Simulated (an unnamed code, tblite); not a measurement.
# CrH4: spin states and exact exchange

Is the triplet the ground state of CrH4? Other spin states are computed and compared level by level.

Program: unnamed code, Gaussian basis. Level of theory: as each input shows. These are calculated values, not measurements.

Plan: singlet, relaxed (GFN1-xTB, GFN2-xTB, PBE0-D4/def2-TZVP, PBE-D4/def2-TZVP, r2SCAN-D4/def2-TZVP, B2PLYP/def2-TZVP, LC-ωPBE/def2-TZVP, ωB97X-V/def2-TZVP, r2SCANh-D4/def2-TZVP, CAM-B3LYP-D4/def2-TZVP, BLYP-D4/def2-TZVP, B97M-V/def2-TZVP, HF/def2-TZVP, LDA/def2-TZVP, BHLYP-D4/def2-TZVP, revPBE-D4/def2-TZVP, r2SCAN0-D4/def2-TZVP, B3LYP-D4/def2-TZVP, ωB97M-V/def2-TZVP, HSE06-D4/def2-TZVP, PBE-QIDH/def2-TZVP, HF/STO-3G, CCSD(T)/def2-TZVPP, MP2/def2-TZVP, MP2/def2-QZVPP); broken-symmetry singlet, at the geometry of the singlet (PBE0-D4/def2-TZVP, PBE-D4/def2-TZVP, r2SCAN-D4/def2-TZVP); the triplet's energies come from earlier runs.

1 further run of the same task is left out (it didn't finish).

## 1. The structure

The geometry is that of the triplet, from an earlier relaxation (PBE-D4/def2-TZVP).

5 atoms, charge 0, spin multiplicity 3.

Atoms are counted from 1 here; the program's logs count them from 0.

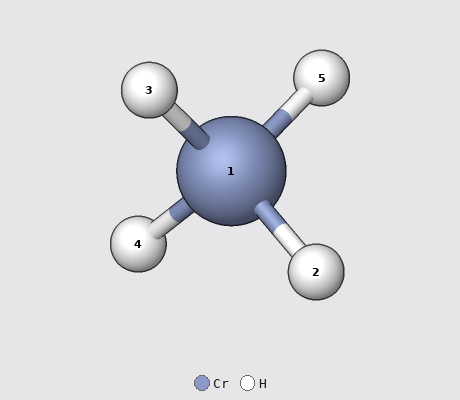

The geometry (chromium light blue, hydrogen white); atoms are numbered from 1 in the order of the file.

Formally the metal is d2. No spin-orbit coupling is included.

## 2. Relaxing the singlet

Contents of in.yaml:

```yaml
crystal:
  periodic: [false, false, false]
  atoms:
    - {symbol: Cr, position_ang: [0.000001, -0.000008, 0.000001]}
    - {symbol: H, position_ang: [0.010348, -0.017522, 1.597772]}
    - {symbol: H, position_ang: [1.503013, 0.010333, -0.542332]}
    - {symbol: H, position_ang: [-0.760467, 1.308201, -0.513394]}
    - {symbol: H, position_ang: [-0.752906, -1.301014, -0.542038]}
basis:
  gaussian: {orbitals: def2-TZVP}
hamiltonian: {xc: pbe, dispersion: d4}
scf: {omitted_lower_state_checks: [starts]}
output: {orbitals: {seedname: orbitals}}
relax: {f_tol: 0.02, max_steps: 100}
```

Command:

```
> dft run in.yaml --threads 2 --pin off --events-out ev --progress --plain --max-ram 4352MiB
```

Standard output, shortened:

```text
Functional definition: PBE
  name "PBE"
  cite "Perdew, Burke & Ernzerhof, Phys. Rev. Lett. 77, 3865 (1996) doi:10.1103/PhysRevLett.77.3865"
  parent pbe
[...]
605 factors; their error is unknown
[...]
mean field -28474.91398009 eV, -1046.4337877783 hartree, gradient 5.4e-6 eV, S^2 0.000000; 0 other end points of the search recorded, 0 dependent functions left out
[...]
reference -28474.91402817 eV, -1046.4337895453 hartree; 14, 14 occupied and 55, 55 virtual orbitals, 605 factors
relax step   1: F+E_penalty+E_count = -28474.97278578 eV  Δ(F+E_penalty+E_count) = +0.000e0 eV  max|allowed force component| = 2.292e-1 eV/Å  Δτ_max = 0.0000 Å  (55 SCF iters, accepted)
[...]
reference -28475.20246783 eV, -1046.4443895073 hartree; 14, 14 occupied and 55, 55 virtual orbitals, 605 factors
Total energy: -28475.26067422 eV, -1046.4465285525 hartree
Atom 0 at     0.182373    -0.000864     0.127193 Å, force     0.019164    -0.000094     0.013362 eV/Å
Atom 1 at     0.089628    -0.015774     1.723657 Å, force    -0.003442    -0.007925     0.003632 eV/Å
Atom 2 at     1.648522     0.007502    -0.511447 Å, force     0.002268     0.007932    -0.004448 eV/Å
Atom 3 at    -0.965920     0.748535    -0.656526 Å, force    -0.000706    -0.003539    -0.018183 eV/Å
Atom 4 at    -0.954615    -0.739409    -0.682868 Å, force    -0.017284     0.003625     0.005637 eV/Å
Dipole moment:    -0.004843     0.000030    -0.003377 e Å
Checks for a lower state left out: starts
```

Run time: 18 s. Hardware: 2 threads of AMD EPYC 7R43, shared host.

Along the way:

| step | energy from step 1 (eV) | largest force component (eV/Å) |
| --- | --- | --- |
| 1 | 0.0000 | 0.2292 |
| 2 | -0.0440 | 0.0859 |
| 3 | -0.0683 | 0.0337 |
| 4 | -0.0729 | 0.0095 |
| 5 | -0.0749 | 0.0520 |
| 6 | -0.1208 | 0.2617 |
| 7 | -0.2624 | 0.3187 |
| 8 | -0.2731 | 0.3243 |
| 9 | -0.2769 | 0.0914 |
| 10 | -0.2864 | 0.0513 |
| 11 | -0.2878 | 0.0192 |

The force was under the threshold of 0.02 eV/Å already at step 4, but the program went on to step 11.

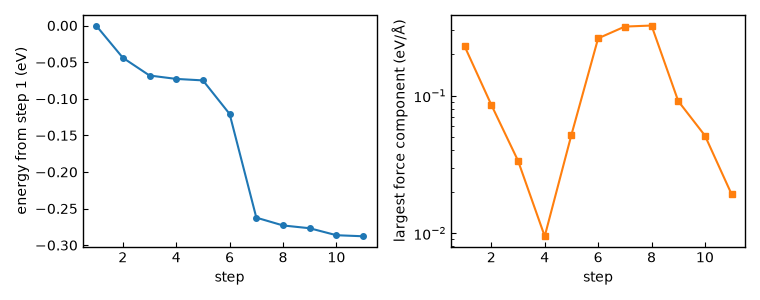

Energy and largest force along the relaxation.

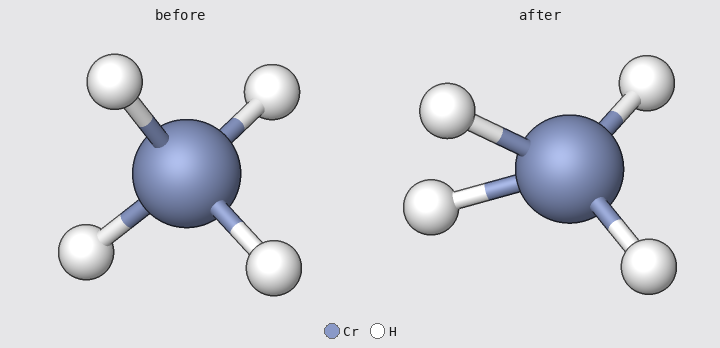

The geometry before (left) and after (right).

Distances of close pairs at the start and the end, largest changes first:

| bond | before (Å) | after (Å) | change (Å) |
| --- | --- | --- | --- |
| Cr1–H4 | 1.598 | 1.579 | -0.019 |
| Cr1–H5 | 1.598 | 1.579 | -0.019 |
| Cr1–H3 | 1.598 | 1.599 | +0.001 |
| Cr1–H2 | 1.598 | 1.599 | +0.001 |

## 3. Singlet, GFN1-xTB

Tight binding, by tblite at 300 K electronic temperature and without a spin-polarisation term:

```python
tblite.interface.Calculator('GFN1-xTB', numbers, positions, charge=0, uhf=0).singlepoint()
```

Energy -106.6795 eV, HOMO -11.65 eV, LUMO -11.35 eV.

## 4. Singlet, GFN2-xTB

Tight binding, by tblite at 300 K electronic temperature and without a spin-polarisation term:

```python
tblite.interface.Calculator('GFN2-xTB', numbers, positions, charge=0, uhf=0).singlepoint()
```

Energy -108.7523 eV, HOMO -9.97 eV, LUMO -9.05 eV.

## 5. Singlet, PBE0-D4/def2-TZVP

start.molden holds the orbitals of an earlier run on this state, given as this run's starting guess.

Contents of in.yaml:

```yaml
crystal:
  periodic: [false, false, false]
  atoms:
    - {symbol: Cr, position_ang: [0.182373, -0.000864, 0.127193]}
    - {symbol: H, position_ang: [0.089628, -0.015774, 1.723657]}
    - {symbol: H, position_ang: [1.648522, 0.007502, -0.511447]}
    - {symbol: H, position_ang: [-0.965920, 0.748535, -0.656526]}
    - {symbol: H, position_ang: [-0.954615, -0.739409, -0.682868]}
basis:
  gaussian: {orbitals: def2-TZVP, initial_orbitals: start.molden}
hamiltonian: {xc: pbe0, dispersion: d4}
output: {orbitals: {seedname: orbitals}}
```

The command is unchanged.

Standard output, shortened:

```text
Functional definition: PBE0
  name "PBE0"
  cite "Adamo & Barone, J. Chem. Phys. 110, 6158 (1999) doi:10.1063/1.478522"
  cite "Perdew, Burke & Ernzerhof, Phys. Rev. Lett. 77, 3865 (1996) doi:10.1103/PhysRevLett.77.3865"
  parent pbe
[...]
665 factors; their error is unknown
[...]
mean field -28474.80940269 eV, -1046.4299446298 hartree, gradient 2.9e-5 eV, S^2 0.000000; 3 other end points of the search recorded, 0 dependent functions left out
reference -28474.80943710 eV, -1046.4299458942 hartree; 14, 14 occupied and 55, 55 virtual orbitals, 665 factors
Total energy: -28474.85731187 eV, -1046.4317052597 hartree
```

Run time: 4.4 s. Hardware: 2 threads of AMD EPYC 7R43, shared host.

HOMO -6.56 eV, LUMO -2.92 eV.

## 6. Singlet, PBE-D4/def2-TZVP

in.yaml: that of step 5 with these lines changed.

```diff
@@ -10,3 +10,4 @@
   gaussian: {orbitals: def2-TZVP, initial_orbitals: start.molden}
-hamiltonian: {xc: pbe0, dispersion: d4}
+hamiltonian: {xc: pbe, dispersion: d4}
+scf: {omitted_lower_state_checks: [starts]}
 output: {orbitals: {seedname: orbitals}}
```

The command is unchanged.

Standard output, shortened:

```text
Functional definition: PBE
  name "PBE"
  cite "Perdew, Burke & Ernzerhof, Phys. Rev. Lett. 77, 3865 (1996) doi:10.1103/PhysRevLett.77.3865"
  parent pbe
[...]
605 factors; their error is unknown
[...]
mean field -28475.20242116 eV, -1046.4443877920 hartree, gradient 1.7e-5 eV, S^2 0.000000; 0 other end points of the search recorded, 0 dependent functions left out
reference -28475.20246961 eV, -1046.4443895727 hartree; 14, 14 occupied and 55, 55 virtual orbitals, 605 factors
Total energy: -28475.26067600 eV, -1046.4465286180 hartree
Checks for a lower state left out: starts
```

Run time: 1.5 s. Hardware: 2 threads of AMD EPYC 7R43, shared host.

HOMO -4.25 eV, LUMO -4.65 eV. Doubts: an empty level lies below a filled one.

## 7. Singlet, r2SCAN-D4/def2-TZVP

in.yaml: that of step 6 with these lines changed.

```diff
@@ -10,3 +10,3 @@
   gaussian: {orbitals: def2-TZVP, initial_orbitals: start.molden}
-hamiltonian: {xc: pbe, dispersion: d4}
+hamiltonian: {xc: r2scan, dispersion: d4}
 scf: {omitted_lower_state_checks: [starts]}
```

Launched as before.

Standard output, shortened:

```text
Functional definition: r2SCAN
  name "r2SCAN"
  cite "Furness, Kaplan, Ning, Perdew & Sun, J. Phys. Chem. Lett. 11, 8208 (2020) doi:10.1021/acs.jpclett.0c02405"
  cite "Furness, Kaplan, Ning, Perdew & Sun, J. Phys. Chem. Lett. 11, 9248 (2020) doi:10.1021/acs.jpclett.0c03077"
  parent r2scan
[...]
605 factors; their error is unknown
[...]
mean field -28480.55445804 eV, -1046.6410715199 hartree, gradient 1.1e-5 eV, S^2 0.000000; 0 other end points of the search recorded, 0 dependent functions left out
reference -28480.55447304 eV, -1046.6410720712 hartree; 14, 14 occupied and 55, 55 virtual orbitals, 605 factors
Total energy: -28480.56768013 eV, -1046.6415574226 hartree
Checks for a lower state left out: starts
```

Wall time 2.6 s (2 threads of AMD EPYC 7R43, shared host).

From the report: HOMO -4.68 eV, LUMO -4.32 eV.

## 8. Singlet, B2PLYP/def2-TZVP

in.yaml: that of step 7 with these lines changed.

```diff
@@ -10,4 +10,3 @@
   gaussian: {orbitals: def2-TZVP, initial_orbitals: start.molden}
-hamiltonian: {xc: r2scan, dispersion: d4}
+hamiltonian: {xc: {name: B2PLYP}}
 scf: {omitted_lower_state_checks: [starts]}
-output: {orbitals: {seedname: orbitals}}
```

Same command.

Standard output, shortened:

```text
Functional definition: B2PLYP
  name "B2PLYP"
  cite "Grimme, J. Chem. Phys. 124, 034108 (2006) doi:10.1063/1.2148954"
  cite "Becke, Phys. Rev. A 38, 3098 (1988) doi:10.1103/PhysRevA.38.3098"
  cite "Lee, Yang & Parr, Phys. Rev. B 37, 785 (1988) doi:10.1103/PhysRevB.37.785"
[...]
621 factors; integrals over basis functions are off by at most 8.1e-4 eV
[...]
5 core orbitals not correlated: weight in the atoms' cores, before any rotation towards them, 1.000 or more for the frozen orbitals, at most 0.000 for the correlated occupied ones
reference -28470.24380476 eV, -1046.2621620006 hartree; 9, 9 occupied and 55, 55 virtual orbitals, 621 factors
second order -19.15401355 eV of doubles, -0.00000000 eV of singles
Total energy: -28475.41538842 eV, -1046.4522141946 hartree
Checks for a lower state left out: starts
```

Run time: 2.6 s. Hardware: 2 threads of AMD EPYC 7R43, shared host.

 Doubts: restricted state is unstable towards broken spin symmetry.

## 9. Singlet, LC-ωPBE/def2-TZVP

in.yaml: that of step 8 with these lines changed.

```diff
@@ -10,3 +10,4 @@
   gaussian: {orbitals: def2-TZVP, initial_orbitals: start.molden}
-hamiltonian: {xc: {name: B2PLYP}}
+hamiltonian: {xc: {name: LC-wPBE}}
 scf: {omitted_lower_state_checks: [starts]}
+output: {orbitals: {seedname: orbitals}}
```

Same command.

Standard output, shortened:

```text
Functional definition: LC-wPBE
  name "LC-wPBE"
  cite "Vydrov & Scuseria, J. Chem. Phys. 125, 234109 (2006) doi:10.1063/1.2409292"
  cite "Heyd & Scuseria, J. Chem. Phys. 120, 7274 (2004) doi:10.1063/1.1668634"
  cite "Ernzerhof & Perdew, J. Chem. Phys. 109, 3313 (1998) doi:10.1063/1.476928"
  cite "Perdew, Burke & Ernzerhof, Phys. Rev. Lett. 77, 3865 (1996) doi:10.1103/PhysRevLett.77.3865"
  parent pbe
[...]
605 factors; their error is unknown
221 factors; integrals over basis functions are off by at most 3.7e-5 eV
[...]
mean field -28475.94866283 eV, -1046.4718116677 hartree, gradient 3.6e-5 eV, S^2 0.000000; 0 other end points of the search recorded, 0 dependent functions left out
reference -28475.94866284 eV, -1046.4718116680 hartree; 14, 14 occupied and 55, 55 virtual orbitals, 605 factors
Total energy: -28475.94866284 eV, -1046.4718116680 hartree
Checks for a lower state left out: starts
```

Run time: 3.4 s. Hardware: 2 threads of AMD EPYC 7R43, shared host.

HOMO -9.49 eV, LUMO -0.43 eV.

## 10. Singlet, ωB97X-V/def2-TZVP

in.yaml: that of step 9 with these lines changed.

```diff
@@ -10,3 +10,3 @@
   gaussian: {orbitals: def2-TZVP, initial_orbitals: start.molden}
-hamiltonian: {xc: {name: LC-wPBE}}
+hamiltonian: {xc: {name: wB97X-V}}
 scf: {omitted_lower_state_checks: [starts]}
```

Same command.

Standard output, shortened:

```text
Functional definition: wB97X-V
  name "wB97X-V"
  cite "Mardirossian & Head-Gordon, Phys. Chem. Chem. Phys. 16, 9904 (2014) doi:10.1039/C3CP54374A"
  cite "Becke, J. Chem. Phys. 107, 8554 (1997) doi:10.1063/1.475007"
  cite "Vydrov & Van Voorhis, J. Chem. Phys. 133, 244103 (2010) doi:10.1063/1.3521275"
[...]
      + integral(e_c_pw_opposite_spin*poly(b97_u_opposite, cos0, cos1)) + vv10(b, c)
[...]
647 factors; their error is unknown
178 factors; integrals over basis functions are off by at most 2.5e-5 eV
[...]
mean field -28477.13048358 eV, -1046.5152427791 hartree, gradient 2.4e-5 eV, S^2 0.000000; 0 other end points of the search recorded, 0 dependent functions left out
reference -28477.13048137 eV, -1046.5152426979 hartree; 14, 14 occupied and 55, 55 virtual orbitals, 647 factors
Total energy: -28477.13048137 eV, -1046.5152426979 hartree
Checks for a lower state left out: starts
```

Wall time 11 s (2 threads of AMD EPYC 7R43, shared host).

Report: HOMO -9.35 eV, LUMO -0.49 eV.

## 11. Singlet, r2SCANh-D4/def2-TZVP

in.yaml: that of step 10 with these lines changed.

```diff
@@ -10,3 +10,3 @@
   gaussian: {orbitals: def2-TZVP, initial_orbitals: start.molden}
-hamiltonian: {xc: {name: wB97X-V}}
+hamiltonian: {xc: {name: r2SCANh}, dispersion: d4}
 scf: {omitted_lower_state_checks: [starts]}
```

The command is unchanged.

Standard output, shortened:

```text
Functional definition: r2SCANh
  name "r2SCANh"
  cite "Bursch, Neugebauer, Ehlert & Grimme, J. Chem. Phys. 156, 134105 (2022) doi:10.1063/5.0086040"
  cite "Furness, Kaplan, Ning, Perdew & Sun, J. Phys. Chem. Lett. 11, 8208 (2020) doi:10.1021/acs.jpclett.0c02405"
  cite "Furness, Kaplan, Ning, Perdew & Sun, J. Phys. Chem. Lett. 11, 9248 (2020) doi:10.1021/acs.jpclett.0c03077"
  parent r2scan
[...]
617 factors; their error is unknown
[...]
mean field -28479.86381797 eV, -1046.6156909653 hartree, gradient 1.8e-5 eV, S^2 0.000000; 0 other end points of the search recorded, 0 dependent functions left out
reference -28479.86383139 eV, -1046.6156914584 hartree; 14, 14 occupied and 55, 55 virtual orbitals, 617 factors
Total energy: -28479.87773116 eV, -1046.6162022655 hartree
Checks for a lower state left out: starts
```

Wall time 4.2 s (2 threads of AMD EPYC 7R43, shared host).

HOMO -5.54 eV, LUMO -3.67 eV.

## 12. Singlet, CAM-B3LYP-D4/def2-TZVP

in.yaml: that of step 11 with these lines changed.

```diff
@@ -10,3 +10,3 @@
   gaussian: {orbitals: def2-TZVP, initial_orbitals: start.molden}
-hamiltonian: {xc: {name: r2SCANh}, dispersion: d4}
+hamiltonian: {xc: {name: CAM-B3LYP}, dispersion: d4}
 scf: {omitted_lower_state_checks: [starts]}
```

The command is unchanged.

Standard output, shortened:

```text
Functional definition: CAM-B3LYP
  name "CAM-B3LYP"
  cite "Yanai, Tew & Handy, Chem. Phys. Lett. 393, 51 (2004) doi:10.1016/j.cplett.2004.06.011"
  cite "Iikura, Tsuneda, Yanai & Hirao, J. Chem. Phys. 115, 3540 (2001) doi:10.1063/1.1383587"
  cite "Becke, Phys. Rev. A 38, 3098 (1988) doi:10.1103/PhysRevA.38.3098"
  cite "Lee, Yang & Parr, Phys. Rev. B 37, 785 (1988) doi:10.1103/PhysRevB.37.785"
[...]
662 factors; their error is unknown
183 factors; integrals over basis functions are off by at most 3.5e-5 eV
[...]
mean field -28482.20406334 eV, -1046.7016933963 hartree, gradient 2.7e-5 eV, S^2 0.000000; 0 other end points of the search recorded, 0 dependent functions left out
reference -28482.20417860 eV, -1046.7016976323 hartree; 14, 14 occupied and 55, 55 virtual orbitals, 662 factors
Total energy: -28482.25184494 eV, -1046.7034493377 hartree
Checks for a lower state left out: starts
```

It took 2.6 s on 2 threads of AMD EPYC 7R43, shared host.

From the report: HOMO -8.25 eV, LUMO -1.72 eV.

## 13. Singlet, BLYP-D4/def2-TZVP

in.yaml: that of step 12 with these lines changed.

```diff
@@ -10,3 +10,3 @@
   gaussian: {orbitals: def2-TZVP, initial_orbitals: start.molden}
-hamiltonian: {xc: {name: CAM-B3LYP}, dispersion: d4}
+hamiltonian: {xc: {name: BLYP}, dispersion: d4}
 scf: {omitted_lower_state_checks: [starts]}
```

The command is unchanged.

Standard output, shortened:

```text
Functional definition: BLYP
  name "BLYP"
  cite "Becke, Phys. Rev. A 38, 3098 (1988) doi:10.1103/PhysRevA.38.3098"
  cite "Lee, Yang & Parr, Phys. Rev. B 37, 785 (1988) doi:10.1103/PhysRevB.37.785"
[...]
605 factors; their error is unknown
[...]
mean field -28482.91214943 eV, -1046.7277150804 hartree, gradient 4.9e-6 eV, S^2 0.000000; 0 other end points of the search recorded, 0 dependent functions left out
reference -28482.91247245 eV, -1046.7277269512 hartree; 14, 14 occupied and 55, 55 virtual orbitals, 605 factors
Total energy: -28483.04529541 eV, -1046.7326081050 hartree
Checks for a lower state left out: starts
```

Wall time 1.5 s (2 threads of AMD EPYC 7R43, shared host).

HOMO -4.28 eV, LUMO -4.57 eV. Doubts: an empty level lies below a filled one.

## 14. Singlet, B97M-V/def2-TZVP

in.yaml: that of step 13 with these lines changed.

```diff
@@ -10,3 +10,3 @@
   gaussian: {orbitals: def2-TZVP, initial_orbitals: start.molden}
-hamiltonian: {xc: {name: BLYP}, dispersion: d4}
+hamiltonian: {xc: {name: B97M-V}}
 scf: {omitted_lower_state_checks: [starts]}
```

Same command.

Standard output, shortened:

```text
Functional definition: B97M-V
  name "B97M-V"
  cite "Mardirossian & Head-Gordon, J. Chem. Phys. 142, 074111 (2015) doi:10.1063/1.4907719"
  cite "Becke, J. Chem. Phys. 107, 8554 (1997) doi:10.1063/1.475007"
  cite "Vydrov & Van Voorhis, J. Chem. Phys. 133, 244103 (2010) doi:10.1063/1.3521275"
  # Of w^i u^j: cxij and so on, Table III.
[...]
  gx(w, u) = cx00 + cx01*u + cx02*u^2 + (cx10 + cx11*u)*w
[...]
      + integral(e_c_pw_mod_opposite_spin*gos(b97_w_opposite, b97_u_opposite)) + vv10(b, c)
[...]
605 factors; their error is unknown
[...]
mean field -28474.66620353 eV, -1046.4246821576 hartree, gradient 1.2e-5 eV, S^2 0.000000; 0 other end points of the search recorded, 0 dependent functions left out
reference -28474.66627298 eV, -1046.4246847100 hartree; 14, 14 occupied and 55, 55 virtual orbitals, 605 factors
Total energy: -28474.66627298 eV, -1046.4246847100 hartree
Checks for a lower state left out: starts
```

Run time: 5.5 s. Hardware: 2 threads of AMD EPYC 7R43, shared host.

HOMO -5.11 eV, LUMO -4.25 eV.

## 15. Singlet, HF/def2-TZVP

in.yaml: that of step 14 with these lines changed.

```diff
@@ -10,3 +10,3 @@
   gaussian: {orbitals: def2-TZVP, initial_orbitals: start.molden}
-hamiltonian: {xc: {name: B97M-V}}
+hamiltonian: {xc: hf}
 scf: {omitted_lower_state_checks: [starts]}
```

The command is unchanged.

Standard output, shortened:

```text
Functional definition: HF
  name "HF"
  cite "Fock, Z. Phys. 61, 126 (1930) doi:10.1007/BF01340294"
  parent pbe
[...]
748 factors; their error is unknown
[...]
mean field -28444.42452282 eV, -1045.3133208904 hartree, gradient 2.9e-5 eV, S^2 0.000000; 0 other end points of the search recorded, 0 dependent functions left out
reference -28444.42452282 eV, -1045.3133208904 hartree; 14, 14 occupied and 55, 55 virtual orbitals, 748 factors
Total energy: -28444.42452282 eV, -1045.3133208904 hartree
Checks for a lower state left out: starts
```

Run time: 1 s. Hardware: 2 threads of AMD EPYC 7R43, shared host.

Report: HOMO -11.64 eV, LUMO 1.21 eV.

## 16. Singlet, LDA/def2-TZVP

in.yaml: that of step 15 with these lines changed.

```diff
@@ -10,3 +10,3 @@
   gaussian: {orbitals: def2-TZVP, initial_orbitals: start.molden}
-hamiltonian: {xc: hf}
+hamiltonian: {xc: lda}
 scf: {omitted_lower_state_checks: [starts]}
```

Launched as before.

Standard output, shortened:

```text
Functional definition: SPW92
  name "SPW92"
  cite "Dirac, Proc. Camb. Phil. Soc. 26, 376 (1930) doi:10.1017/S0305004100016108"
  cite "Slater, Phys. Rev. 81, 385 (1951) doi:10.1103/PhysRev.81.385"
  cite "Perdew & Wang, Phys. Rev. B 45, 13244 (1992) doi:10.1103/PhysRevB.45.13244"
[...]
605 factors; their error is unknown
[...]
mean field -28419.14663810 eV, -1044.3843757608 hartree, gradient 1.7e-5 eV, S^2 0.000000; 0 other end points of the search recorded, 0 dependent functions left out
reference -28419.14668280 eV, -1044.3843774034 hartree; 14, 14 occupied and 55, 55 virtual orbitals, 605 factors
Total energy: -28419.14668280 eV, -1044.3843774034 hartree
Checks for a lower state left out: starts
```

Run time: 0.75 s. Hardware: 2 threads of AMD EPYC 7R43, shared host.

From the report: HOMO -4.23 eV, LUMO -4.93 eV. Doubts: an empty level lies below a filled one.

## 17. Singlet, BHLYP-D4/def2-TZVP

in.yaml: that of step 16 with these lines changed.

```diff
@@ -10,3 +10,3 @@
   gaussian: {orbitals: def2-TZVP, initial_orbitals: start.molden}
-hamiltonian: {xc: lda}
+hamiltonian: {xc: {name: BHLYP}, dispersion: d4}
 scf: {omitted_lower_state_checks: [starts]}
```

The command is unchanged.

Standard output, shortened:

```text
Functional definition: BHLYP
  name "BHLYP"
  cite "Becke, J. Chem. Phys. 98, 1372 (1993) doi:10.1063/1.464304"
  cite "Becke, Phys. Rev. A 38, 3098 (1988) doi:10.1103/PhysRevA.38.3098"
  cite "Lee, Yang & Parr, Phys. Rev. B 37, 785 (1988) doi:10.1103/PhysRevB.37.785"
[...]
726 factors; their error is unknown
[...]
mean field -28478.98689696 eV, -1046.5834647126 hartree, gradient 3.7e-5 eV, S^2 0.000000; 0 other end points of the search recorded, 0 dependent functions left out
reference -28478.98705383 eV, -1046.5834704775 hartree; 14, 14 occupied and 55, 55 virtual orbitals, 726 factors
Total energy: -28479.05522176 eV, -1046.5859756026 hartree
Checks for a lower state left out: starts
```

It took 2.3 s on 2 threads of AMD EPYC 7R43, shared host.

From the report: HOMO -9.14 eV, LUMO -1.30 eV.

## 18. Singlet, revPBE-D4/def2-TZVP

in.yaml: that of step 17 with these lines changed.

```diff
@@ -10,3 +10,3 @@
   gaussian: {orbitals: def2-TZVP, initial_orbitals: start.molden}
-hamiltonian: {xc: {name: BHLYP}, dispersion: d4}
+hamiltonian: {xc: {name: revPBE}, dispersion: d4}
 scf: {omitted_lower_state_checks: [starts]}
```

Launched as before.

Standard output, shortened:

```text
Functional definition: revPBE
  name "revPBE"
  cite "Zhang & Yang, Phys. Rev. Lett. 80, 890 (1998) doi:10.1103/PhysRevLett.80.890"
  cite "Perdew, Burke & Ernzerhof, Phys. Rev. Lett. 77, 3865 (1996) doi:10.1103/PhysRevLett.77.3865"
[...]
605 factors; their error is unknown
[...]
mean field -28479.16482759 eV, -1046.5900035427 hartree, gradient 1.7e-5 eV, S^2 0.000000; 0 other end points of the search recorded, 0 dependent functions left out
reference -28479.16488873 eV, -1046.5900057895 hartree; 14, 14 occupied and 55, 55 virtual orbitals, 605 factors
Total energy: -28479.36201050 eV, -1046.5972498809 hartree
Checks for a lower state left out: starts
```

Wall time 1.3 s (2 threads of AMD EPYC 7R43, shared host).

Report: HOMO -4.24 eV, LUMO -4.54 eV. Doubts: an empty level lies below a filled one.

(Continued in part 2 of 2.)
